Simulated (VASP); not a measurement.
# Gap of SmClO, level by level, part 8 of 11

Aim: the band gap of SmClO at many levels of theory on one cell, with the cost of each. The start is a cell from a database of measured crystal structures.

VASP 6.6.1, plane waves and PAW; the level of theory is named at each step.

Still holding for the runs below: The magnetic order comes from the search above, where another run lay slightly lower; longer or canted patterns were not tried. Experiment finds antiferromagnetic order in this phase (below 7.1 K, arxiv:2401.06741), so this ferromagnetic run describes another state. Without U or exact exchange the f electrons of Sm come out too delocalised, which can shrink the cell and pin f bands at the Fermi level.

So far. Step 7 (The orders side by side): The session goes on in this state: ferromagnetic. It is not the lowest: another run lies 0.13 meV an atom lower. Differences this small don't decide the order on unrelaxed cells. The search used PBEsol + U; the runs below name their own level. Step 8 (Bands with LDA, k 4×4×2): There is no gap at this level.

The database entry behind the starting cell differs from later determinations by our own check (rounded inner coordinates), so it need not match the best structure at ambient conditions.

### Step 9. Bands with PBEsol, k 4×4×2

This step: PBEsol, spin-polarised from a ferromagnetic start; plane waves and PAW (Sm, Cl, O) (VASP 6.6.1).

INCAR

```
SYSTEM = SmClO
PREC = Accurate
ENCUT = 520
EDIFF = 1E-06
NELM = 150
ISMEAR = 0
SIGMA = 0.02
LREAL = .FALSE.
ALGO = Normal
GGA = PS
NBANDS = 54
ISPIN = 2
MAGMOM = 4.92 4.92 -0.02 -0.02 -0.05 -0.05
LASPH = .TRUE.
LMAXMIX = 6
AMIX = 0.2
BMIX = 1E-04
AMIX_MAG = 0.8
BMIX_MAG = 1E-04
LORBIT = 11
LWAVE = .FALSE.
LCHARG = .FALSE.
KPAR = 4
NCORE = 2
```

POSCAR

```
SmClO
1.0
    3.9820000000      0.0000000000      0.0000000000
    0.0000000000      3.9820000000      0.0000000000
    0.0000000000      0.0000000000      6.7210000000
Sm Cl O
2 2 2
Direct
    0.0000000000      0.5000000000      0.1700000000
    0.5000000000      0.0000000000      0.8300000000
    0.0000000000      0.5000000000      0.6300000000
    0.5000000000      0.0000000000      0.3700000000
    0.0000000000      0.0000000000      0.0000000000
    0.5000000000      0.5000000000      0.0000000000
```

KPOINTS

```
Automatic mesh
0
Gamma
4 4 2
0 0 0
```

KPOINTS_OPT

```
Line mode
16
Line-mode
Reciprocal
  0.00000000   0.00000000   0.00000000 GAMMA
  0.00000000   0.50000000   0.00000000 X

  0.00000000   0.50000000   0.00000000 X
  0.50000000   0.50000000   0.00000000 M

  0.50000000   0.50000000   0.00000000 M
  0.00000000   0.00000000   0.00000000 GAMMA

  0.00000000   0.00000000   0.00000000 GAMMA
  0.00000000   0.00000000   0.50000000 Z

  0.00000000   0.00000000   0.50000000 Z
  0.00000000   0.50000000   0.50000000 R

  0.00000000   0.50000000   0.50000000 R
  0.50000000   0.50000000   0.50000000 A

  0.50000000   0.50000000   0.50000000 A
  0.00000000   0.00000000   0.50000000 Z

  0.00000000   0.50000000   0.00000000 X
  0.00000000   0.50000000   0.50000000 R

  0.50000000   0.50000000   0.00000000 M
  0.50000000   0.50000000   0.50000000 A
```

The projector-augmented-wave data sets are Sm, Cl and O (PBE family, release 64).

Launch:

```bash
$ mpirun -np 8 vasp_std
```

What it wrote:

```text
[banner, memory and clock lines left out]
running    8 mpi-ranks, on    1 nodes
 distrk:  each k-point on    2 cores,    4 groups
 distr:  one band on    2 cores,    1 groups

 POSCAR found type information on POSCAR SmClO
 POSCAR found :  3 types and       6 ions
 [... a notice as in an earlier step ...]

 LDA part: xc-table for (Slater+PW92), standard interpolation
 POSCAR, INCAR and KPOINTS ok, starting setup
 FFT: planning ... GRIDC
 FFT: planning ... GRID_SOFT
 FFT: planning ... GRID
 WAVECAR not read
 entering main loop
       N       E                     dE             d eps       ncg     rms          rms(c)
DAV:   1     0.509342139144E+03    0.50934E+03   -0.20116E+04  4200   0.439E+03
DAV:   2     0.673557388202E+02   -0.44199E+03   -0.36915E+03  4300   0.566E+02
DAV:   3    -0.400208969766E+02   -0.10738E+03   -0.10049E+03  4136   0.193E+02
DAV:   4    -0.513300779246E+02   -0.11309E+02   -0.11068E+02  4680   0.542E+01
DAV:   5    -0.532525042225E+02   -0.19224E+01   -0.18167E+01  5112   0.223E+01    0.552E+01
DAV:   6    -0.500962445732E+02    0.31563E+01   -0.11803E+01  4632   0.521E+01    0.568E+01
DAV:   7    -0.505768357634E+02   -0.48059E+00   -0.40317E+00  4288   0.105E+01    0.508E+01
DAV:   8    -0.506914405896E+02   -0.11460E+00   -0.63402E-01  4960   0.110E+01    0.330E+01
DAV:   9    -0.509961206316E+02   -0.30468E+00   -0.52899E-01  4544   0.204E+01    0.271E+01
DAV:  10    -0.506553190596E+02    0.34080E+00   -0.14422E+00  4080   0.324E+01    0.191E+01
DAV:  11    -0.506444731976E+02    0.10846E-01   -0.11941E-01  4536   0.622E+00    0.157E+01
DAV:  12    -0.506519335591E+02   -0.74604E-02   -0.66658E-02  4512   0.763E+00    0.115E+01
DAV:  13    -0.506253170504E+02    0.26617E-01   -0.71244E-02  4712   0.481E+00    0.597E+00
DAV:  14    -0.506328656624E+02   -0.75486E-02   -0.25141E-02  4792   0.224E+00    0.600E+00
DAV:  15    -0.506326402594E+02    0.22540E-03   -0.19964E-02  4698   0.213E+00    0.403E+00
DAV:  16    -0.506293095989E+02    0.33307E-02   -0.56333E-03  4840   0.175E+00    0.221E+00
DAV:  17    -0.506281546333E+02    0.11550E-02   -0.41391E-03  4816   0.918E-01    0.131E+00
DAV:  18    -0.506275934712E+02    0.56116E-03   -0.23643E-03  5032   0.343E-01    0.148E+00
DAV:  19    -0.506280778893E+02   -0.48442E-03   -0.35139E-03  4648   0.633E-01    0.975E-01
DAV:  20    -0.506286689832E+02   -0.59109E-03   -0.17057E-03  4536   0.445E-01    0.608E-01
DAV:  21    -0.506285781441E+02    0.90839E-04   -0.27925E-04  4904   0.306E-01    0.648E-01
DAV:  22    -0.506284546911E+02    0.12345E-03   -0.17467E-04  4498   0.314E-01    0.470E-01
DAV:  23    -0.506282095545E+02    0.24514E-03   -0.27681E-04  4396   0.418E-01    0.238E-01
DAV:  24    -0.506282923967E+02   -0.82842E-04   -0.76656E-04  4378   0.446E-01    0.128E-01
DAV:  25    -0.506283078614E+02   -0.15465E-04   -0.62209E-05  4722   0.966E-02    0.131E-01
DAV:  26    -0.506283140391E+02   -0.61777E-05   -0.15390E-05  3468   0.661E-02    0.136E-01
DAV:  27    -0.506283185054E+02   -0.44663E-05   -0.17970E-05  4150   0.756E-02    0.107E-01
DAV:  28    -0.506283202595E+02   -0.17541E-05   -0.53221E-06  2856   0.464E-02    0.810E-02
DAV:  29    -0.506283165126E+02    0.37469E-05   -0.97927E-06  3252   0.579E-02    0.341E-02
DAV:  30    -0.506283172359E+02   -0.72330E-06   -0.53494E-06  2404   0.274E-02
   1 F= -.50628317E+02 E0= -.50627096E+02  d E =-.244288E-02  mag=    10.0000
 Start KPOINTS_OPT (optional k-point list driver)
k-point batch [1-12\144]
       N       E                     dE             ncg
DAV:   1     0.201037207817E+04   -0.40092E+04     4230
DAV:   2    -0.298745116224E+04   -0.49978E+04     4236
DAV:   3    -0.419821510728E+04   -0.12108E+04     3918
DAV:   4    -0.435136285030E+04   -0.15315E+03     4578
DAV:   5    -0.437412067212E+04   -0.22758E+02     5080
DAV:   6    -0.437701391382E+04   -0.28932E+01     5000
DAV:   7    -0.437721562922E+04   -0.20172E+00     4944
DAV:   8    -0.437723491273E+04   -0.19284E-01     4888
DAV:   9    -0.437723619062E+04   -0.12779E-02     4920
DAV:  10    -0.437723635462E+04   -0.16400E-03     4792
DAV:  11    -0.437723636496E+04   -0.10345E-04     3144
DAV:  12    -0.437723636663E+04   -0.16728E-05     2432
DAV:  13    -0.437723636690E+04   -0.26076E-06     1800
[...]
k-point batch [133-144\144]
       N       E                     dE             ncg
DAV:   1     0.192918679884E+04   -0.22980E+05     4188
DAV:   2    -0.303650996868E+04   -0.49657E+04     4358
DAV:   3    -0.420127481417E+04   -0.11648E+04     3920
DAV:   4    -0.435382083088E+04   -0.15255E+03     4576
DAV:   5    -0.437884165265E+04   -0.25021E+02     5136
DAV:   6    -0.438177476277E+04   -0.29331E+01     5004
DAV:   7    -0.438200828432E+04   -0.23352E+00     5056
DAV:   8    -0.438202712641E+04   -0.18842E-01     4904
DAV:   9    -0.438202851576E+04   -0.13894E-02     5056
DAV:  10    -0.438202865068E+04   -0.13492E-03     4816
DAV:  11    -0.438202866342E+04   -0.12739E-04     3632
DAV:  12    -0.438202866497E+04   -0.15470E-05     2760
DAV:  13    -0.438202866519E+04   -0.22399E-06     2176
```

Elapsed: 2 min, on 8 MPI ranks of Intel Xeon 6975P-C (Granite Rapids), shared host; peak memory 2.6 GiB.

OUTCAR, selected parts (step 9):

```text
   NELECT =      58.0000    total number of electrons

 E-fermi :   3.1425

 spin component 1
 k-point     1 :       0.0000    0.0000    0.0000
  band No.  band energies     occupation
    ...
     32       2.9026      1.00000
     33       3.0101      1.00000
     34       3.0122      1.00000
     35       3.1087      0.99147
     36       3.1366      0.66029
     37       3.3471      0.00000
     38       3.3471      0.00000
     39       7.2574      0.00000
     40       7.3855      0.00000
     41       7.5006      0.00000
    ...

 k-point     2 :       0.2500    0.0000    0.0000
  band No.  band energies     occupation
    ...
     30       2.8690      1.00000
     31       2.9047      1.00000
     32       2.9277      1.00000
     33       3.0711      1.00000
     34       3.1199      0.94513
     35       3.1651      0.05526
     36       3.1738      0.01330
     37       3.2062      0.00000
     38       3.3910      0.00000
     39       7.7530      0.00000
    ...

  Total       -1.8111904     -1.8111904     -1.0970824      0.0000000     -0.0000000      0.0000000
  in kB      -27.2294130    -27.2294130    -16.4935229      0.0000000     -0.0000000      0.0000000
  external PRESSURE =     -23.6507830 kB  Pullay stress =       0.0000000 kB

 POSITION                                       TOTAL-FORCE (eV/Angst)
 -----------------------------------------------------------------------------------
      0.00000      1.99100      1.14257        -0.000000      0.000000      0.186237
      1.99100      0.00000      5.57843        -0.000000      0.000000     -0.186237
      0.00000      1.99100      4.23423         0.000000      0.000000      0.032344
      1.99100      0.00000      2.48677        -0.000000      0.000000     -0.032344
      0.00000      0.00000      0.00000        -0.000000     -0.000000      0.000000
      1.99100      1.99100      0.00000        -0.000000      0.000000      0.000000
 -----------------------------------------------------------------------------------
    total drift:                                0.000000      0.000000      0.000000

  FREE ENERGIE OF THE ION-ELECTRON SYSTEM (eV)
  ---------------------------------------------------
  free  energy   TOTEN  =       -50.6283172359 eV

  energy  without entropy=      -50.6258743592  energy(sigma->0) =      -50.62709580

 magnetization (x)
# of ion       s       p       d       f       tot
--------------------------------------------------
    1       -0.015  -0.082   0.050   5.085   5.039
    2       -0.015  -0.082   0.050   5.085   5.039
    3       -0.001  -0.039   0.000   0.000  -0.040
    4       -0.001  -0.039   0.000   0.000  -0.040
    5       -0.005  -0.162   0.000   0.000  -0.168
    6       -0.005  -0.162   0.000   0.000  -0.168
--------------------------------------------------
tot         -0.041  -0.566   0.100  10.170   9.663

[... 9 parts as in an earlier step ...]

[... 13 further parts left out ...]
```

At this level the cell is under a tension of 2.4 GPa, so at these settings it is away from equilibrium.

Numbers from this step:

```yaml
electronic_steps: 30
free_energy_toten: -50.6283 eV
energy_at_zero_smearing: -50.6271 eV
fermi_energy: 3.143 eV
pressure: -2.365 GPa
```

Spin up. The electronic bands at the labelled points (eV, zero at the Fermi level; # counts the bands kept):

```csv
point,#19,#20,#21,#22,#23,#24,#25,#26
Γ,-0.24,-0.24,-0.13,-0.13,-0.03,-0.01,0.20,0.20
X,-0.16,-0.16,-0.10,-0.10,0.04,0.04,0.24,0.24
M,-0.22,-0.22,0.02,0.02,0.08,0.08,0.35,0.35
Γ,-0.24,-0.24,-0.13,-0.13,-0.03,-0.01,0.20,0.20
Z,-0.18,-0.18,-0.16,-0.10,-0.07,0.03,0.21,0.21
R,-0.20,-0.20,-0.05,-0.05,0.07,0.07,0.23,0.23
A,-0.22,-0.22,-0.03,-0.03,0.07,0.07,0.35,0.35
Z,-0.18,-0.18,-0.16,-0.10,-0.07,0.03,0.21,0.21
jump to X,-0.16,-0.16,-0.10,-0.10,0.04,0.04,0.24,0.24
R,-0.20,-0.20,-0.05,-0.05,0.07,0.07,0.23,0.23
jump to M,-0.22,-0.22,0.02,0.02,0.08,0.08,0.35,0.35
A,-0.22,-0.22,-0.03,-0.03,0.07,0.07,0.35,0.35
```

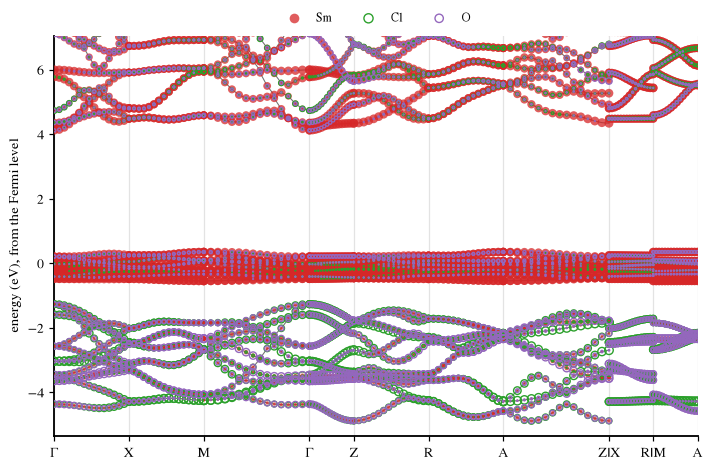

Electronic bands along the path; dots are coloured as in the legend, and their area grows with the weight.

Spin down. Electronic bands along the path, in eV, zero at the Fermi level; v1 is the highest filled band, c1 the lowest empty one:

```csv
point,v4,v3,v2,v1,c1,c2,c3,c4
Γ,-2.52,-1.61,-1.28,-1.28,2.68,2.91,3.15,3.16
X,-2.42,-2.42,-1.93,-1.93,3.09,3.09,3.20,3.20
M,-2.34,-2.34,-1.75,-1.75,3.15,3.15,3.31,3.31
Γ,-2.52,-1.61,-1.28,-1.28,2.68,2.91,3.15,3.16
Z,-1.82,-1.82,-1.71,-1.71,2.79,2.86,3.12,3.13
R,-2.23,-2.23,-1.66,-1.66,3.11,3.11,3.14,3.14
A,-2.10,-2.10,-2.07,-2.07,3.10,3.10,3.31,3.31
Z,-1.82,-1.82,-1.71,-1.71,2.79,2.86,3.12,3.13
jump to X,-2.42,-2.42,-1.93,-1.93,3.09,3.09,3.20,3.20
R,-2.23,-2.23,-1.66,-1.66,3.11,3.11,3.14,3.14
jump to M,-2.34,-2.34,-1.75,-1.75,3.15,3.15,3.31,3.31
A,-2.10,-2.10,-2.07,-2.07,3.10,3.10,3.31,3.31
```

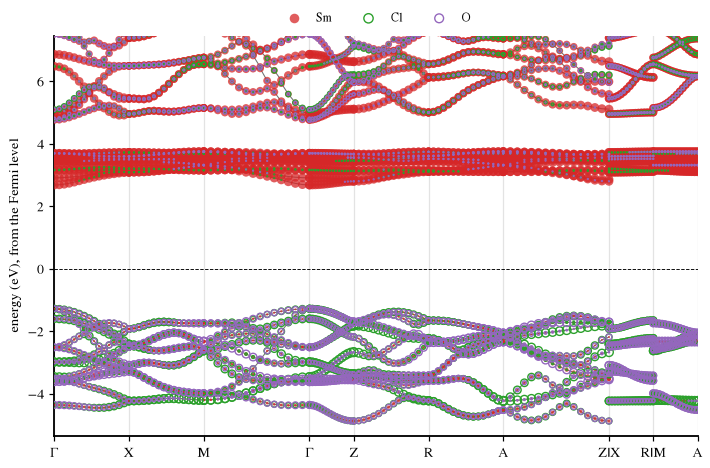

Electronic bands along the path; dots are coloured as in the legend, and their area grows with the weight.

Force by atom:

```csv
atom,x (eV/Å),y (eV/Å),z (eV/Å),size
Sm1,0.000,0.000,0.186,0.186
Sm2,0.000,0.000,-0.186,0.186
Cl3,0.000,0.000,0.032,0.032
Cl4,0.000,0.000,-0.032,0.032
O5,0.000,0.000,0.000,0.000
O6,0.000,0.000,0.000,0.000
```

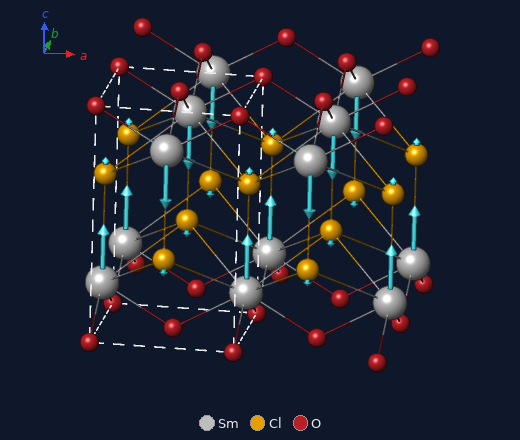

Force as arrows, the longest 0.186 eV/Å. 2×2×1 cells are drawn. Some periodic images of atoms are drawn too.

There is no gap at this level.

### Step 10. Bands with r2SCAN, k 4×4×2

This step: r2SCAN, spin-polarised from a ferromagnetic start; plane waves and PAW (Sm, Cl, O) (VASP 6.6.1).

r2SCAN adds the kinetic-energy density, costs more than a GGA and is run with LASPH.

Changes to INCAR since step 9:

```diff
@@ -9,3 +9,4 @@
 ALGO = Normal
-GGA = PS
+METAGGA = R2SCAN
+LASPH = .TRUE.
 NBANDS = 54
@@ -13,3 +14,2 @@
 MAGMOM = 4.92 4.92 -0.02 -0.02 -0.05 -0.05
-LASPH = .TRUE.
 LMAXMIX = 6
```

POSCAR is that of step 9.

KPOINTS is that of step 9.

KPOINTS_OPT is that of step 9.

Launch:

```bash
$ mpirun -np 8 vasp_std
```

What it wrote:

```text
[banner, memory and clock lines left out]
running    8 mpi-ranks, on    1 nodes
[...]
[... a notice as in an earlier step ...]

 LDA part: xc-table for (None), standard interpolation
 POSCAR, INCAR and KPOINTS ok, starting setup
[...]
entering main loop
       N       E                     dE             d eps       ncg     rms          rms(c)
DAV:   1     0.453750384100E+03    0.45375E+03   -0.20691E+04  4168   0.437E+03
DAV:   2    -0.161992282847E+02   -0.46995E+03   -0.38820E+03  4296   0.548E+02
DAV:   3    -0.120823262442E+03   -0.10462E+03   -0.99794E+02  4158   0.200E+02
DAV:   4    -0.132008758344E+03   -0.11185E+02   -0.10896E+02  4802   0.542E+01
[...]
DAV:  23    -0.116364010137E+03   -0.24365E-05   -0.90822E-06  3984   0.363E-02    0.235E-01
DAV:  24    -0.116364011183E+03   -0.10454E-05   -0.11672E-05  3648   0.787E-02    0.154E-01
DAV:  25    -0.116364010441E+03    0.74180E-06   -0.38807E-06  3056   0.327E-02
   1 F= -.11636401E+03 E0= -.11636401E+03  d E =-.642835E-09  mag=    10.0000
 Start KPOINTS_OPT (optional k-point list driver)
k-point batch [1-12\144]
       N       E                     dE             ncg
DAV:   1     0.187914669644E+04   -0.41404E+04     4210
DAV:   2    -0.333533122841E+04   -0.52145E+04     4064
DAV:   3    -0.463772467190E+04   -0.13024E+04     3734
DAV:   4    -0.480143864714E+04   -0.16371E+03     4536
[...]
DAV:  11    -0.483436011239E+04   -0.12594E-04     3480
DAV:  12    -0.483436011455E+04   -0.21694E-05     2672
DAV:  13    -0.483436011485E+04   -0.29986E-06     1912
[...]
k-point batch [133-144\144]
       N       E                     dE             ncg
DAV:   1     0.178609745624E+04   -0.23123E+05     4192
DAV:   2    -0.341261262512E+04   -0.51987E+04     4326
DAV:   3    -0.463715774582E+04   -0.12245E+04     3888
DAV:   4    -0.479660730203E+04   -0.15945E+03     4538
[...]
DAV:  11    -0.483062479432E+04   -0.17172E-04     3912
DAV:  12    -0.483062479736E+04   -0.30432E-05     2832
DAV:  13    -0.483062479769E+04   -0.33245E-06     2304
```

It took 6.2 min on 8 MPI ranks; peak memory 2.6 GiB; 42 min of CPU time.

Parts of OUTCAR (step 10):

```text
  Total        0.3497703      0.3497703      1.0337695      0.0000000      0.0000000      0.0000000
  in kB        5.2584427      5.2584427     15.5416772      0.0000000      0.0000000      0.0000000
  external PRESSURE =       8.6861875 kB  Pullay stress =       0.0000000 kB

 POSITION                                       TOTAL-FORCE (eV/Angst)
 -----------------------------------------------------------------------------------
      0.00000      1.99100      1.14257        -0.000000     -0.000000      0.555684
      1.99100      0.00000      5.57843        -0.000000     -0.000000     -0.555684
      0.00000      1.99100      4.23423        -0.000000     -0.000000      0.004364
      1.99100      0.00000      2.48677        -0.000000     -0.000000     -0.004364
      0.00000      0.00000      0.00000         0.000000     -0.000000      0.000000
      1.99100      1.99100      0.00000        -0.000000      0.000000      0.000000
 -----------------------------------------------------------------------------------
    total drift:                                0.000000      0.000000      0.000000

  FREE ENERGIE OF THE ION-ELECTRON SYSTEM (eV)
  ---------------------------------------------------
  free  energy   TOTEN  =      -116.3640104408 eV

  energy  without entropy=     -116.3640104401  energy(sigma->0) =     -116.36401044

 magnetization (x)
# of ion       s       p       d       f       tot
--------------------------------------------------
    1       -0.031  -0.150   0.054   4.993   4.866
    2       -0.031  -0.150   0.054   4.993   4.866
    3       -0.001  -0.029   0.000   0.000  -0.031
    4       -0.001  -0.029   0.000   0.000  -0.031
    5       -0.005  -0.081   0.000   0.000  -0.085
    6       -0.005  -0.081   0.000   0.000  -0.085
--------------------------------------------------
tot         -0.073  -0.521   0.108   9.985   9.499

[... 2 parts as in an earlier step ...]

[... 1 further part left out ...]
[key lines of the parts left out:]
E-fermi :   3.2544
```

Spin up. The electronic bands at the labelled points (eV, zero at the valence-band top; v1 is the highest filled band, c1 the lowest empty one):

```csv
point,v4,v3,v2,v1,c1,c2,c3,c4
Γ,-0.52,-0.52,-0.01,-0.01,0.19,0.21,0.31,0.31
X,-0.45,-0.45,-0.34,-0.34,0.30,0.30,0.55,0.55
M,-0.52,-0.52,-0.24,-0.24,0.21,0.21,0.75,0.75
Γ,-0.52,-0.52,-0.01,-0.01,0.19,0.21,0.31,0.31
Z,-0.47,-0.47,0.00,0.00,0.15,0.25,0.28,0.34
R,-0.43,-0.43,-0.35,-0.35,0.28,0.28,0.55,0.55
A,-0.52,-0.52,-0.28,-0.28,0.15,0.15,0.75,0.75
Z,-0.47,-0.47,0.00,0.00,0.15,0.25,0.28,0.34
jump to X,-0.45,-0.45,-0.34,-0.34,0.30,0.30,0.55,0.55
R,-0.43,-0.43,-0.35,-0.35,0.28,0.28,0.55,0.55
jump to M,-0.52,-0.52,-0.24,-0.24,0.21,0.21,0.75,0.75
A,-0.52,-0.52,-0.28,-0.28,0.15,0.15,0.75,0.75
```

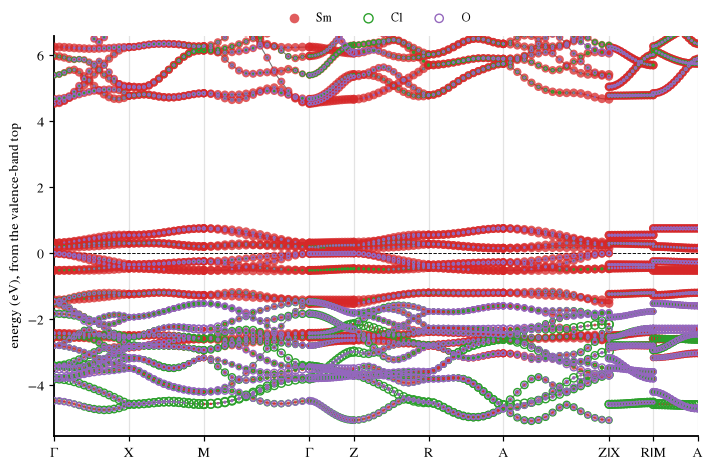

Electronic bands along the path; dots are coloured as in the legend, and their area grows with the weight.

The gap is 0.15 eV, direct. LDA gave none; this run took 2.9 times the core time.

(Part 8 of 11 ends here.)

[Lines on the potential files, build, host, timing and source positions are cut from VASP's logs without a mark.]

[Logs are printed without paths, hosts, clocks, repeated set-up lines and the standing remarks that a program may print on its own settings, such as how far it seeks lower states.]

[Hosts, paths, dates, database ids (printed as entryN), source tags and the programs' standing remarks are cut or masked in the printed files.]

[A measured line is paired with the nearest computed mode of its activity, which favours agreement.]

[In band tables of VASP the shares of atoms and orbitals are scaled to a sum of 1 inside the atoms' spheres.]
